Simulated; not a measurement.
## MgO (Periclase, Fm-3m): optical mode 2 T1u, singlet against strain, fitted and tested on a withheld row

The database entry behind the starting cell differs from later determinations by our own check (about 0.1 % long), so it need not match the best structure at ambient conditions.

System: MgO (Periclase, Fm-3m), 1 O and 1 Mg in the cell. From the study “MgO (Periclase, Fm-3m) under biaxial strain in the (001) plane”.

Method: DFT PBEsol, scalar-relativistic, plane waves, PAW; PAW set soft_1. Settings shared by all rows: cutoff 420 eV. These are harmonic frequencies at zero temperature: anharmonic shifts, linewidths and thermal expansion are left out. The PAW files were made for PBE; the program adapts parts of them to the functional of the run, but their partial waves stay those of PBE, an approximation that was not tested in this session. Only the zone centre was solved, so an instability at another wavevector cannot show here.

Without the LO-TO term; optical modes are counted from below at rest and tracked from member to member by their patterns, and modes that stay within 0.3 cm⁻¹ of each other stand once; labels, where given, are those at rest; the edges not held and the atoms are relaxed in each cell.

Results; the value marked ? is withheld:

```
strain (%)  optical mode 2 T1u, singlet (cm⁻¹)
        -4                               275.4
        -3                               307.6
        -2                               336.5
        -1                               362.8
         0                               387.2
         1                               409.9
         2                               431.3
         3                               451.4
         4                                   ?
```

Fit the rows given and predict the optical mode 2 T1u, singlet at strain = 4 %.

**Law.** A mode that keeps its pattern shifts smoothly with strain, linearly at first; a cubic holds the slope and its change. In symbols, ω = c0 + c1 x + c2 x² + c3 x³, x in %, with optical mode 2 T1u, singlet in cm⁻¹.

**Fit.** Least squares on 8 rows gives c0 = 387.274, c1 = 23.404, c2 = -0.86807 and c3 = 0.066919.

```csv
strain (%),computed,fit,computed − fit
-4,275.4,275.49,-0.09
-3,307.6,307.44,0.16
-2,336.5,336.46,0.04
-1,362.8,362.94,-0.14
0,387.2,387.27,-0.07
1,409.9,409.88,0.02
2,431.3,431.15,0.15
3,451.4,451.48,-0.08
```

At zero strain the mode shifts by 23.4 cm⁻¹, or 6.04 %, for each percent of strain.

**Prediction.** At strain = 4 % the law predicts 471.28 cm⁻¹. The computed value is 470.4 cm⁻¹, 0.88 below the prediction (0.2 % of it). The row lies beyond the fitted rows, so this is an extrapolation. The miss is 8.4 times the rms residual of the fit, 0.11.

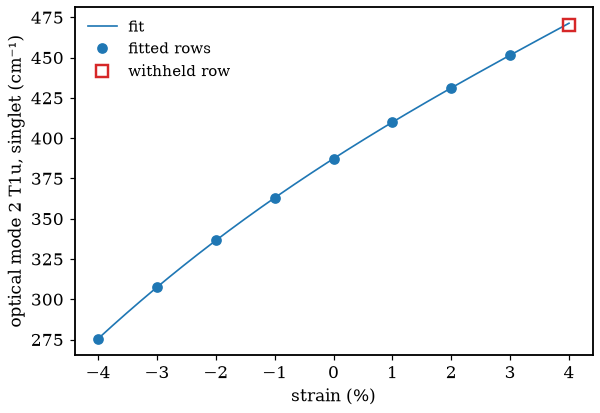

The rows, the fitted law and the withheld row.

Measured cost of this study's runs, whether or not they are used above (PBEsol, MgO, 2 atoms, cutoff 420 eV), all on 4 threads of Arm Neoverse V1, shared host:

| run | k-mesh | runs | wall time |
| --- | --- | --- | --- |
| cell relaxation | 10×10×10 | 1 | 1.4 s |
| cell relaxation | 12×12×12 | 9 | 0.98 to 4.9 s each |
| DFPT phonons | 12×12×12 | 9 | 4.6 to 21 s each |

[Logs are printed without paths, hosts, clocks, repeated set-up lines and the standing remarks that a program may print on its own settings, such as how far it seeks lower states.]

[Hosts, paths, dates, database ids (printed as entryN), source tags and the programs' standing remarks are cut or masked in the printed files.]
